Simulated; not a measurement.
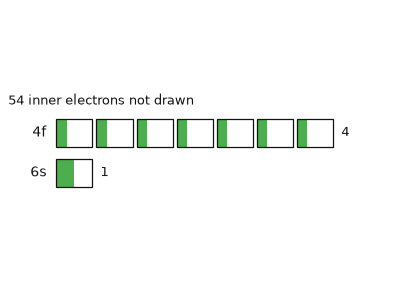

Fig. 1: The outer shells as the input fills them: a box for each of the 2l + 1 orbitals, shaded by the share of the shell that is filled, with the electron count at the right.

**Atomic calculation, with input and output: Nd⁺**

The Nd⁺ ion in the configuration [Xe] 4f4 6s1 (4f5/2: 4). Computed at this level: Dirac Kohn-Sham, LDA (Slater exchange, Perdew-Wang correlation), spin-unpolarised, spherical densities, finite nucleus (the in-house radial solver).

## Summary

| quantity | value |
| --- | --- |
| outcome | converged |
| total energy | −9622.2694 hartree |
| kinetic energy | 10373.2521 hartree |
| electron–nucleus energy | −23503.9688 hartree |
| Hartree energy | 3724.4529 hartree |
| exchange–correlation energy | −216.005666 hartree |
| radius at density 0.001 e/bohr³ | 4.59 bohr |
| SCF iterations | 16 |
| hardware | 1 CPU thread, shared host |

## Input file
```
Z 60
configuration [Xe] 4f4 6s1
relativity Dirac
functional lda,pw
spin unpolarised
j_filling energy
nucleus finite rms 4.9123 fm
c 137.035999084
```

Energies in input and log are in hartree, lengths in bohr (the nuclear radius in fm).

## Output
```
1s1/2   1   2.0000       -1591.97539883
2s1/2   1   2.0000        -257.59883804
2p1/2   1   2.0000        -243.83791427
2p3/2   1   4.0000        -224.74969228
3s1/2   1   2.0000         -56.02884119
3p1/2   1   2.0000         -50.13526784
3p3/2   1   4.0000         -46.32673689
3d3/2   1   4.0000         -36.01782562
3d5/2   1   6.0000         -35.19361291
4s1/2   1   2.0000         -11.29469903
4p1/2   1   2.0000          -9.07064036
4p3/2   1   4.0000          -8.23971775
4d3/2   1   4.0000          -4.57711177
4d5/2   1   6.0000          -4.43043906
4f5/2   1   4.0000          -0.29429948
4f7/2   1   0.0000          -0.27941001
5s1/2   1   2.0000          -1.70870105
5p1/2   1   2.0000          -1.11303783
5p3/2   1   4.0000          -1.00000615
6s1/2   1   1.0000          -0.31012896
Etot -9622.269426556144
Ekin 10373.252071318962
Encl -23503.968774462905
Eh 3724.4529426482695
Exc -216.0056660604722
err 2.163852432591261e-09
it 16
```

## Orbitals

| orbital | occupation | energy (eV) | ⟨r⟩ (bohr) | outer maximum (bohr) |
| --- | --- | --- | --- | --- |
| 1s | 2 | −43319.9 | 0.02365 | 0.0151 |
| 2s | 2 | −7009.6 | 0.1006 | 0.0857 |
| 2p1/2 | 2 | −6635.2 | 0.08425 | 0.0651 |
| 2p3/2 | 4 | −6115.8 | 0.09066 | 0.0705 |
| 3s | 2 | −1524.6 | 0.2663 | 0.244 |
| 3p1/2 | 2 | −1364.3 | 0.2559 | 0.231 |
| 3p3/2 | 4 | −1260.6 | 0.2683 | 0.243 |
| 3d3/2 | 4 | −980.095 | 0.2395 | 0.194 |
| 3d5/2 | 6 | −957.667 | 0.2434 | 0.197 |
| 4s | 2 | −307.344 | 0.6077 | 0.566 |
| 4p1/2 | 2 | −246.825 | 0.6240 | 0.573 |
| 4p3/2 | 4 | −224.214 | 0.6526 | 0.598 |
| 4d3/2 | 4 | −124.550 | 0.7020 | 0.614 |
| 4d5/2 | 6 | −120.558 | 0.7122 | 0.622 |
| 5s | 2 | −46.496 | 1.472 | 1.32 |
| 5p1/2 | 2 | −30.287 | 1.664 | 1.45 |
| 5p3/2 | 4 | −27.212 | 1.756 | 1.52 |
| 6s | 1 | −8.439 | 3.973 | 3.51 |
| 4f5/2 | 4 | −8.008 | 1.099 | 0.661 |
| 4f7/2 | 0 | −7.603 | 1.119 | 0.666 |

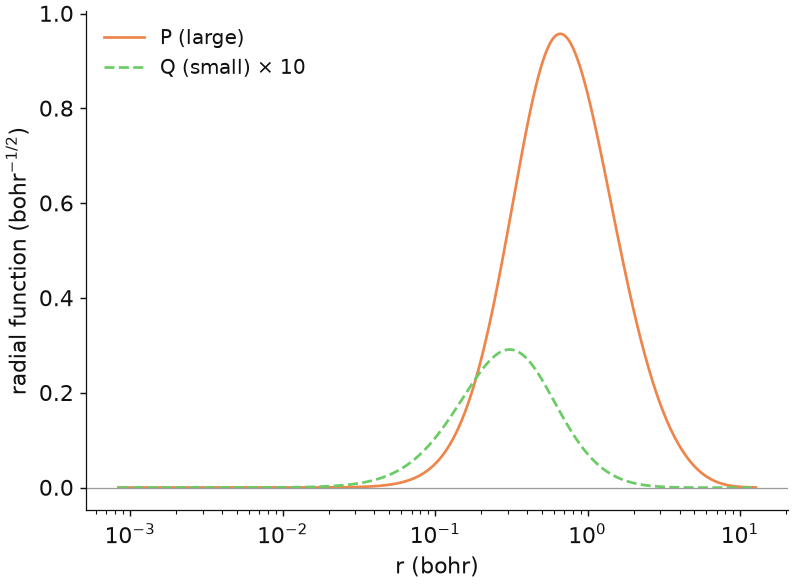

Fig. 2: The large and small radial components of one occupied spinor. It is 4f5/2. The spinor has κ = 3: the large component has l = 3 and 0 radial nodes, the small one has l = 2. The small component carries 0.037 % of the norm; ⟨r⟩ = 1.10 bohr and the eigenvalue is −8.01 eV. The nodes of P give n − l − 1 and its extent picks the shell; Q has as many nodes as P for κ < 0 and one more for κ > 0.

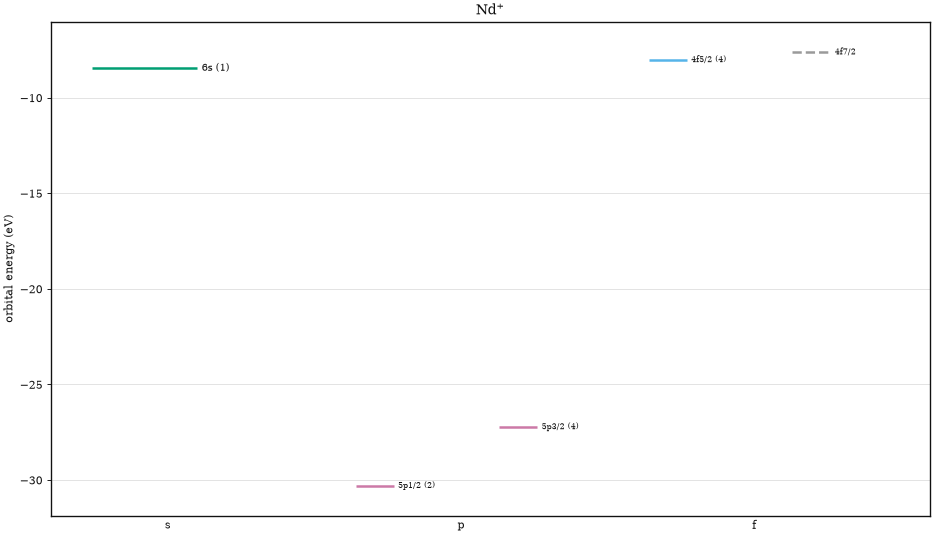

Fig. 3: The outer levels are drawn by angular momentum (occupations in brackets, the lower j at the left of each column, empty levels dashed). The highest occupied level is 4f5/2 at −8.01 eV. From the top down the occupied levels run 4f5/2 (−8.01 eV), 6s (−8.44 eV), 5p3/2 (−27.2 eV), 5p1/2 (−30.3 eV). The lowest empty level drawn is 4f7/2 at −7.60 eV. Spin-orbit splittings: 4f 0.405 eV, 5p 3.08 eV.

The run behind this took 0.21 s on one thread (processor not recorded).
